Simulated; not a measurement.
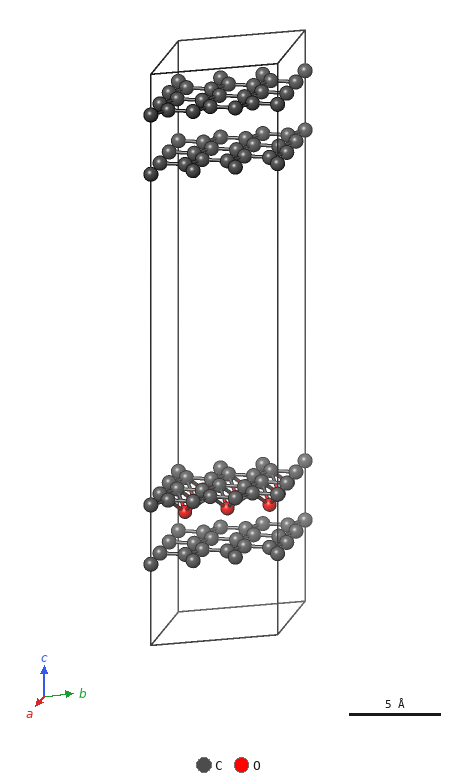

*The input geometry (ball-and-stick view of the 3 × 3 repeat of the cell, with the vacuum cut short, seen slightly off an axis).*

Run report: C8O, geometry relaxation (part 1 of 3)

- system: C8O (slab, 9 atoms in the cell)
- method: DFT, PBE, dispersion d3bj, plane waves, PAW, no spin polarisation

The structure derives from a Materials Project entry. The input holds or restrains some coordinates.

### Input
```yaml
crystal:
  lattice:
    - [2.4652678656, 0.0, 0.0]
    - [-1.2326339328, 2.1349845987, 0.0]
    - [0.0, 0.0, 46.3276891475]
  atoms:
    - { symbol: C, position: [0.0, 0.0, 0.1834861472] }
    - { symbol: C, position: [0.3333333333, 0.6666666667, 0.1834755878] }
    - { symbol: C, position: [0.0, 0.0, 0.2569717592] }
    - { symbol: C, position: [0.6666666667, 0.3333333333, 0.2569823185] }
    - { symbol: C, position: [0.3333333333, 0.6666666667, 0.699846955] }
    - { symbol: C, position: [0.0, 0.0, 0.6998575143] }
    - { symbol: C, position: [0.0, 0.0, 0.7733431263] }
    - { symbol: C, position: [0.6666666667, 0.3333333333, 0.7733536856] }
    - { symbol: O, position: [0.3333333333, 0.6666666667, 0.7526317369] }
basis:
  ecutwfc: 420
kpoints:
  mp_grid: { grid: [12, 12, 1] }
hamiltonian:
  xc: pbe
  dispersion: d3bj
scf:
  occupations: { method: gaussian, width: 0.1 }
  mixing: { preconditioner: kerker }
output:
  forces: true
  eigenvalues: true
relax:
  adjacent_minimum: "off"
  f_tol: 0.03
  max_steps: 70
  constraints: [{ sites: [0, 1, 2, 3] }]
efield:
  axis: 3
  dipole_correction: true
  ramp_width: 0.04
```

Launched with:
```bash
dft run input.yaml --threads 2 --pin off --max-ram 5120MiB --backend cpu --events-out ev --progress --plain --runs-dir out
```

### Log
```
Engine: dft, x86_64-unknown-linux-gnu
Pseudopotentials: kind: paw
Pseudopotential: C, paw, valence charge 4, recommended cutoff 420 eV (normal), C.paw
Pseudopotential: O, paw, valence charge 6, recommended cutoff 420 eV (normal), O.paw
Functional definition: PBE
  parameter kappa = 0.804
  parameter beta = 0.06672455060314922
  exchange = pbe_x(kappa = kappa, mu = beta*pi^2/3)
  correlation = pbe_c(beta = beta)
Crystal: 9 atoms, lattice volume = 243.837 Å³
Basis set: ecut = 420 eV, 4589 PW (Γ), exchange–correlation on 36×36×640 points (8 copies of the dense FFT grid, shifted against one another)
Bands: 28, of which v1, the nominal top of the filled ones, is band 19 counted from 1 (18 counted from 0)
Symmetry: 6 space group operations
Space group: P3m1 (ITA 156), of the structure as read, at distance tolerance 6.2e-5 Å
k-points: 19 of 144 (time reversal used)
Non-local potential: C, projectors of the file, l = 0: 2, l = 1: 2, l = 2: 1
Non-local potential: O, projectors of the file, l = 0: 2, l = 1: 2, l = 2: 1
PAW form: soft (Blöchl's): semilocal exchange-correlation on the pseudo side does not see the compensation charge
PAW one-centre angular grid: C, 110 points (default); XC on 64 Gauss nodes
PAW one-centre angular grid: O, 110 points (default); XC on 64 Gauss nodes
Initial density: superposition of atomic densities (neutral atoms: chi_scale 0, normalization atom), corrected by the library's trained network
Initial wavefunctions: pseudopotential atomic-orbital guess
Functional: x = pbe(κ = 0.804, μ = 0.2195149727645171), c = pbe(β = 0.06672455060314922)
SCF iter   1: F=—  HF=-2566.179021 eV  |F-HF|=—  |Δ(HF+E_count)|=         —  Δρ=1.32e-2  dr2=4.77e0  ethr=1.77e-3  p=-0.062 e·Å  D=-4.60e-2 V/Å  ΔV_dip=2.13 eV  dr2_dipole=2.58e-1  V_vac-E_F(+/−)=4.46/2.33 eV  ⟨swp⟩=12.3  Hψ=3787  notcnv=0  defer=5
efield: sawtooth ramp at fractional position 0.4584 (placed from the atoms, in the widest stretch of the axis that holds none; the zero of the levels goes with the place), width 0.0400; the density the first Hamiltonian is built on has a dipole p = -0.062 e·Å; the dipole correction subtracts the counter field D = -4.60e-2 V/Å, which shifts the + side's vacuum level by +2.13 eV against the − side's; the planar-averaged density in the ramp window peaks in size at 3.4e-6 e/Å³
SCF iter   2: F=—  HF=-2565.931418 eV  |F-HF|=—  |Δ(HF+E_count)|=   2.48e-1  Δρ=6.82e-3  dr2=1.91e0  ethr=1.77e-3  p=-0.062 e·Å  D=-4.60e-2 V/Å  ΔV_dip=2.13 eV  dr2_dipole=4.27e-1  V_vac-E_F(+/−)=4.52/2.39 eV  ⟨swp⟩=2.0  Hψ=788  notcnv=0  defer=30  κ⁻¹=1.0e0(r=1)
SCF iter   3: F=—  HF=-2565.787888 eV  |F-HF|=—  |Δ(HF+E_count)|=   1.44e-1  Δρ=4.19e-3  dr2=8.63e-1  ethr=1.77e-3  p=-0.062 e·Å  D=-4.60e-2 V/Å  ΔV_dip=2.13 eV  dr2_dipole=2.81e-1  V_vac-E_F(+/−)=4.54/2.41 eV  ⟨swp⟩=2.6  Hψ=699  notcnv=0  defer=39  κ⁻¹=1.0e-1(r=2)
SCF iter   4: F=—  HF=-2565.681126 eV  |F-HF|=—  |Δ(HF+E_count)|=   1.07e-1  Δρ=4.63e-3  dr2=3.67e-1  ethr=1.77e-3  p=-0.062 e·Å  D=-4.60e-2 V/Å  ΔV_dip=2.13 eV  dr2_dipole=3.11e-1  V_vac-E_F(+/−)=4.62/2.49 eV  ⟨swp⟩=2.8  Hψ=850  notcnv=0  defer=52  κ⁻¹=3.9e-2(r=3)
SCF iter   5: F=—  HF=-2565.681755 eV  |F-HF|=—  |Δ(HF+E_count)|=   6.29e-4  Δρ=7.40e-3  dr2=4.41e-1  ethr=9.65e-4  p=-0.062 e·Å  D=-4.61e-2 V/Å  ΔV_dip=2.14 eV  dr2_dipole=1.28e-1  V_vac-E_F(+/−)=4.67/2.54 eV  ⟨swp⟩=3.0  Hψ=831  notcnv=0  defer=52  κ⁻¹=4.1e-3(r=4)
SCF iter   6: F=—  HF=-2565.657814 eV  |F-HF|=—  |Δ(HF+E_count)|=   2.39e-2  Δρ=4.48e-3  dr2=2.07e-1  ethr=9.65e-4  p=-0.062 e·Å  D=-4.62e-2 V/Å  ΔV_dip=2.14 eV  dr2_dipole=4.21e-3  V_vac-E_F(+/−)=4.53/2.39 eV  ⟨swp⟩=2.6  Hψ=864  notcnv=0  defer=55  κ⁻¹=2.4e-3(r=5)
SCF iter   7: F=—  HF=-2565.650081 eV  |F-HF|=—  |Δ(HF+E_count)|=   7.73e-3  Δρ=2.52e-3  dr2=1.46e-1  ethr=5.46e-4  p=-0.062 e·Å  D=-4.62e-2 V/Å  ΔV_dip=2.14 eV  dr2_dipole=6.90e-3  V_vac-E_F(+/−)=4.53/2.39 eV  ⟨swp⟩=1.8  Hψ=684  notcnv=0  defer=56  κ⁻¹=5.7e-4(r=6)
SCF iter   8: F=—  HF=-2565.639243 eV  |F-HF|=—  |Δ(HF+E_count)|=   1.08e-2  Δρ=1.80e-3  dr2=8.10e-2  ethr=3.83e-4  p=-0.062 e·Å  D=-4.64e-2 V/Å  ΔV_dip=2.15 eV  dr2_dipole=8.76e-2  V_vac-E_F(+/−)=4.59/2.45 eV  ⟨swp⟩=1.9  Hψ=510  notcnv=0  defer=56  κ⁻¹=3.3e-4(r=7)
SCF iter   9: F=—  HF=-2565.639105 eV  |F-HF|=—  |Δ(HF+E_count)|=   1.38e-4  Δρ=1.77e-3  dr2=7.97e-2  ethr=2.13e-4  p=-0.062 e·Å  D=-4.64e-2 V/Å  ΔV_dip=2.15 eV  dr2_dipole=9.01e-2  V_vac-E_F(+/−)=4.60/2.45 eV  ⟨swp⟩=1.0  Hψ=672  notcnv=0  defer=56  κ⁻¹=2.1e-6(r=8)
SCF iter  10: F=—  HF=-2565.641167 eV  |F-HF|=—  |Δ(HF+E_count)|=   2.06e-3  Δρ=2.36e-3  dr2=9.33e-2  ethr=2.10e-4  p=-0.062 e·Å  D=-4.63e-2 V/Å  ΔV_dip=2.15 eV  dr2_dipole=1.59e-2  V_vac-E_F(+/−)=4.57/2.43 eV  ⟨swp⟩=1.3  Hψ=490  notcnv=0  defer=56  κ⁻¹=1.9e-6(r=8)
SCF iter  11: F=—  HF=-2565.647960 eV  |F-HF|=—  |Δ(HF+E_count)|=   6.79e-3  Δρ=4.41e-3  dr2=2.65e-1  ethr=2.10e-4  p=-0.062 e·Å  D=-4.63e-2 V/Å  ΔV_dip=2.15 eV  dr2_dipole=5.30e-2  V_vac-E_F(+/−)=4.53/2.39 eV  ⟨swp⟩=3.1  Hψ=805  notcnv=0  defer=55  κ⁻¹=2.0e-6(r=8)
SCF iter  12: F=—  HF=-2565.643202 eV  |F-HF|=—  |Δ(HF+E_count)|=   4.76e-3  Δρ=3.74e-3  dr2=2.39e-1  ethr=2.10e-4  p=-0.062 e·Å  D=-4.63e-2 V/Å  ΔV_dip=2.14 eV  dr2_dipole=7.49e-2  V_vac-E_F(+/−)=4.50/2.36 eV  ⟨swp⟩=1.7  Hψ=700  notcnv=0  defer=54  κ⁻¹=1.4e-6(r=8)
SCF iter  13: F=—  HF=-2565.633359 eV  |F-HF|=—  |Δ(HF+E_count)|=   9.84e-3  Δρ=1.95e-3  dr2=1.57e-1  ethr=2.10e-4  p=-0.062 e·Å  D=-4.61e-2 V/Å  ΔV_dip=2.14 eV  dr2_dipole=4.41e-2  V_vac-E_F(+/−)=4.54/2.41 eV  ⟨swp⟩=1.4  Hψ=495  notcnv=0  defer=54  κ⁻¹=2.7e-6(r=8)
SCF iter  14: F=—  HF=-2565.630091 eV  |F-HF|=—  |Δ(HF+E_count)|=   3.27e-3  Δρ=1.08e-3  dr2=3.21e-2  ethr=2.10e-4  p=-0.061 e·Å  D=-4.55e-2 V/Å  ΔV_dip=2.11 eV  dr2_dipole=2.53e-2  V_vac-E_F(+/−)=4.57/2.47 eV  ⟨swp⟩=2.1  Hψ=518  notcnv=0  defer=54  κ⁻¹=4.6e-6(r=8)
SCF iter  15: F=—  HF=-2565.630416 eV  |F-HF|=—  |Δ(HF+E_count)|=   3.25e-4  Δρ=2.37e-3  dr2=8.15e-2  ethr=8.46e-5  p=-0.058 e·Å  D=-4.31e-2 V/Å  ΔV_dip=2.00 eV  dr2_dipole=1.31e-4  V_vac-E_F(+/−)=4.49/2.50 eV  ⟨swp⟩=3.1  Hψ=902  notcnv=0  defer=57  κ⁻¹=4.2e-6(r=8)
SCF iter  16: F=—  HF=-2565.626390 eV  |F-HF|=—  |Δ(HF+E_count)|=   4.03e-3  Δρ=2.21e-3  dr2=8.91e-2  ethr=8.46e-5  p=-0.055 e·Å  D=-4.06e-2 V/Å  ΔV_dip=1.88 eV  dr2_dipole=7.09e-3  V_vac-E_F(+/−)=4.45/2.57 eV  ⟨swp⟩=2.0  Hψ=521  notcnv=0  defer=59  κ⁻¹=6.8e-6(r=8)
SCF iter  17: F=—  HF=-2565.628281 eV  |F-HF|=—  |Δ(HF+E_count)|=   1.89e-3  Δρ=1.32e-3  dr2=1.70e-1  ethr=8.46e-5  p=-0.049 e·Å  D=-3.62e-2 V/Å  ΔV_dip=1.68 eV  dr2_dipole=1.02e-1  V_vac-E_F(+/−)=4.32/2.65 eV  ⟨swp⟩=2.6  Hψ=592  notcnv=0  defer=59  κ⁻¹=2.4e-4(r=8)
SCF iter  18: F=—  HF=-2565.626128 eV  |F-HF|=—  |Δ(HF+E_count)|=   2.15e-3  Δρ=1.40e-3  dr2=1.10e-1  ethr=8.46e-5  p=-0.048 e·Å  D=-3.55e-2 V/Å  ΔV_dip=1.65 eV  dr2_dipole=2.53e-2  V_vac-E_F(+/−)=4.34/2.70 eV  ⟨swp⟩=2.7  Hψ=808  notcnv=0  defer=51  κ⁻¹=3.1e-4(r=8)
SCF iter  19: F=—  HF=-2565.624963 eV  |F-HF|=—  |Δ(HF+E_count)|=   1.16e-3  Δρ=1.19e-3  dr2=1.32e-1  ethr=8.46e-5  p=-0.039 e·Å  D=-2.90e-2 V/Å  ΔV_dip=1.34 eV  dr2_dipole=6.01e-2  V_vac-E_F(+/−)=4.19/2.85 eV  ⟨swp⟩=2.2  Hψ=569  notcnv=0  defer=51  κ⁻¹=2.2e-4(r=8)
SCF iter  20: F=—  HF=-2565.626208 eV  |F-HF|=—  |Δ(HF+E_count)|=   1.24e-3  Δρ=1.27e-3  dr2=1.59e-1  ethr=8.46e-5  p=-0.025 e·Å  D=-1.84e-2 V/Å  ΔV_dip=0.85 eV  dr2_dipole=1.23e-1  V_vac-E_F(+/−)=3.92/3.09 eV  ⟨swp⟩=2.7  Hψ=654  notcnv=0  defer=52  κ⁻¹=7.8e-5(r=8)
SCF iter  21: F=—  HF=-2565.624494 eV  |F-HF|=—  |Δ(HF+E_count)|=   1.71e-3  Δρ=1.33e-3  dr2=1.54e-1  ethr=8.46e-5  p=-0.019 e·Å  D=-1.37e-2 V/Å  ΔV_dip=0.64 eV  dr2_dipole=1.09e-1  V_vac-E_F(+/−)=3.82/3.20 eV  ⟨swp⟩=2.6  Hψ=800  notcnv=0  defer=52  κ⁻¹=1.1e-4(r=8)
SCF iter  22: F=—  HF=-2565.624461 eV  |F-HF|=—  |Δ(HF+E_count)|=   3.31e-5  Δρ=1.54e-3  dr2=1.48e-1  ethr=8.46e-5  p=-0.022 e·Å  D=-1.66e-2 V/Å  ΔV_dip=0.77 eV  dr2_dipole=8.36e-2  V_vac-E_F(+/−)=3.91/3.14 eV  ⟨swp⟩=1.3  Hψ=533  notcnv=0  defer=51  κ⁻¹=8.9e-5(r=8)
SCF iter  23: F=—  HF=-2565.625265 eV  |F-HF|=—  |Δ(HF+E_count)|=   8.05e-4  Δρ=1.19e-3  dr2=1.74e-1  ethr=8.46e-5  p=-0.012 e·Å  D=-9.00e-3 V/Å  ΔV_dip=0.42 eV  dr2_dipole=1.47e-1  V_vac-E_F(+/−)=3.70/3.29 eV  ⟨swp⟩=1.5  Hψ=542  notcnv=0  defer=52  κ⁻¹=2.1e-5(r=8)
SCF iter  24: F=—  HF=-2565.625130 eV  |F-HF|=—  |Δ(HF+E_count)|=   1.36e-4  Δρ=2.03e-3  dr2=1.59e-1  ethr=8.46e-5  p=-0.020 e·Å  D=-1.49e-2 V/Å  ΔV_dip=0.69 eV  dr2_dipole=7.05e-2  V_vac-E_F(+/−)=3.88/3.20 eV  ⟨swp⟩=3.4  Hψ=885  notcnv=0  defer=51  κ⁻¹=3.4e-5(r=8)
SCF iter  25: F=—  HF=-2565.624202 eV  |F-HF|=—  |Δ(HF+E_count)|=   9.28e-4  Δρ=1.65e-3  dr2=1.60e-1  ethr=8.46e-5  p=-0.017 e·Å  D=-1.28e-2 V/Å  ΔV_dip=0.59 eV  dr2_dipole=9.21e-2  V_vac-E_F(+/−)=3.81/3.23 eV  ⟨swp⟩=1.8  Hψ=565  notcnv=0  defer=51  κ⁻¹=3.7e-5(r=8)
SCF iter  26: F=—  HF=-2565.626780 eV  |F-HF|=—  |Δ(HF+E_count)|=   2.58e-3  Δρ=2.15e-3  dr2=1.42e-1  ethr=8.46e-5  p=-0.017 e·Å  D=-1.28e-2 V/Å  ΔV_dip=0.59 eV  dr2_dipole=4.77e-2  V_vac-E_F(+/−)=3.86/3.27 eV  ⟨swp⟩=2.3  Hψ=604  notcnv=0  defer=51  κ⁻¹=4.4e-5(r=8)
SCF iter  27: F=—  HF=-2565.628638 eV  |F-HF|=—  |Δ(HF+E_count)|=   1.86e-3  Δρ=2.86e-3  dr2=1.04e-1  ethr=8.46e-5  p=-0.012 e·Å  D=-8.63e-3 V/Å  ΔV_dip=0.40 eV  dr2_dipole=3.88e-3  V_vac-E_F(+/−)=3.75/3.35 eV  ⟨swp⟩=3.4  Hψ=840  notcnv=0  defer=51  κ⁻¹=3.6e-5(r=8)
SCF iter  28: F=—  HF=-2565.624880 eV  |F-HF|=—  |Δ(HF+E_count)|=   3.76e-3  Δρ=2.68e-3  dr2=1.22e-1  ethr=8.46e-5  p=0.008 e·Å  D=5.78e-3 V/Å  ΔV_dip=-0.27 eV  dr2_dipole=8.04e-2  V_vac-E_F(+/−)=3.44/3.70 eV  ⟨swp⟩=2.9  Hψ=732  notcnv=0  defer=48  κ⁻¹=2.3e-5(r=8)
SCF iter  29: F=—  HF=-2565.616831 eV  |F-HF|=—  |Δ(HF+E_count)|=   8.05e-3  Δρ=1.57e-3  dr2=3.95e-2  ethr=8.46e-5  p=0.017 e·Å  D=1.28e-2 V/Å  ΔV_dip=-0.59 eV  dr2_dipole=4.04e-4  V_vac-E_F(+/−)=3.35/3.94 eV  ⟨swp⟩=3.0  Hψ=846  notcnv=0  defer=52  κ⁻¹=1.6e-5(r=8)
SCF iter  30: F=—  HF=-2565.619027 eV  |F-HF|=—  |Δ(HF+E_count)|=   2.20e-3  Δρ=1.84e-3  dr2=5.10e-2  ethr=8.46e-5  p=0.008 e·Å  D=5.95e-3 V/Å  ΔV_dip=-0.28 eV  dr2_dipole=3.37e-4  V_vac-E_F(+/−)=3.48/3.75 eV  ⟨swp⟩=1.8  Hψ=556  notcnv=0  defer=52  κ⁻¹=1.2e-4(r=8)
SCF iter  31: F=—  HF=-2565.618475 eV  |F-HF|=—  |Δ(HF+E_count)|=   5.52e-4  Δρ=1.89e-3  dr2=5.12e-2  ethr=2.63e-6  p=0.013 e·Å  D=9.77e-3 V/Å  ΔV_dip=-0.45 eV  dr2_dipole=6.25e-4  V_vac-E_F(+/−)=3.41/3.85 eV  ⟨swp⟩=21.1  Hψ=4370  notcnv=0
Mixer restart at iter 31: flushing history
iteration 31: the SCF's residuals had fallen too slowly under its mixing. It goes on by minimising its free energy, and can end on another state than longer mixing would; under `scf.algorithm: density_mixing` no SCF does so, but by `scf.convergence.dm_fallback`
SCF iter  32: F=—  HF=-2565.612482 eV  |F-HF|=—  |Δ(HF+E_count)|=   5.99e-3  Δρ=9.70e-4  dr2=2.50e-2  ethr=2.63e-6  p=0.019 e·Å  D=1.44e-2 V/Å  ΔV_dip=-0.67 eV  dr2_dipole=2.48e-2  V_vac-E_F(+/−)=4.37/5.03 eV  ⟨swp⟩=17.7  Hψ=4926  notcnv=0
SCF iter  33: F=—  HF=-2565.610933 eV  |F-HF|=—  |Δ(HF+E_count)|=   1.55e-3  Δρ=2.06e-4  dr2=2.27e-3  ethr=2.63e-6  p=0.023 e·Å  D=1.73e-2 V/Å  ΔV_dip=-0.80 eV  dr2_dipole=2.22e-3  V_vac-E_F(+/−)=4.28/5.08 eV  ⟨swp⟩=11.4  Hψ=3490  notcnv=0
SCF iter  34: F=—  HF=-2565.610875 eV  |F-HF|=—  |Δ(HF+E_count)|=   5.78e-5  Δρ=5.33e-5  dr2=1.34e-5  ethr=5.92e-8  p=0.024 e·Å  D=1.77e-2 V/Å  ΔV_dip=-0.82 eV  dr2_dipole=5.18e-6  V_vac-E_F(+/−)=4.27/5.09 eV  ⟨swp⟩=9.6  Hψ=2770  notcnv=0
SCF iter  35: F=-2565.610872 eV  HF=-2565.610872 eV  |F-HF|=1.79e-7  |Δ(HF+E_count)|=   2.55e-6  Δρ=3.72e-6  dr2=1.24e-7  ethr=3.52e-8  p=0.024 e·Å  D=1.77e-2 V/Å  ΔV_dip=-0.82 eV  dr2_dipole=6.41e-8  V_vac-E_F(+/−)=4.27/5.09 eV  ⟨swp⟩=5.4  Hψ=2085  notcnv=0
SCF iter  36: F=-2565.610872 eV  HF=-2565.610872 eV  |F-HF|=1.79e-7  |Δ(HF+E_count)|=  6.28e-11  Δρ=3.75e-6  dr2=1.24e-7  ethr=3.26e-10  p=0.024 e·Å  D=1.77e-2 V/Å  ΔV_dip=-0.82 eV  dr2_dipole=6.42e-8  V_vac-E_F(+/−)=4.27/5.09 eV  ⟨swp⟩=1.1  Hψ=1732  notcnv=0
SCF 1 converged in 36 iterations: F = -2565.610872 eV  dr2 = 1.24e-7
  greatest PAW one-centre occupation: 0.904 electrons in one spin orbital (limit 2), on the O atom at site 8 (counted from 0), in its partial waves of l = 0
relax step   1: F+E_penalty+E_count = -2565.61087220 eV  Δ(F+E_penalty+E_count) = +0.000e0 eV  max|allowed force component| = 1.272e1 eV/Å  Δτ_max = 0.0000 Å  (36 SCF iters, dr2 threshold 2.25e-5 eV, accepted)
Initial density: handed on by an earlier stage of this run
Initial wavefunctions: those handed on with the density
```

Cost: the run behind this (9 atoms in its input) took 6.3 min (wall time) on 2 threads of Intel Xeon at 2.7 GHz, with a peak memory of 0.62 GiB. The host was shared, so the time is rough. The program was a development build.
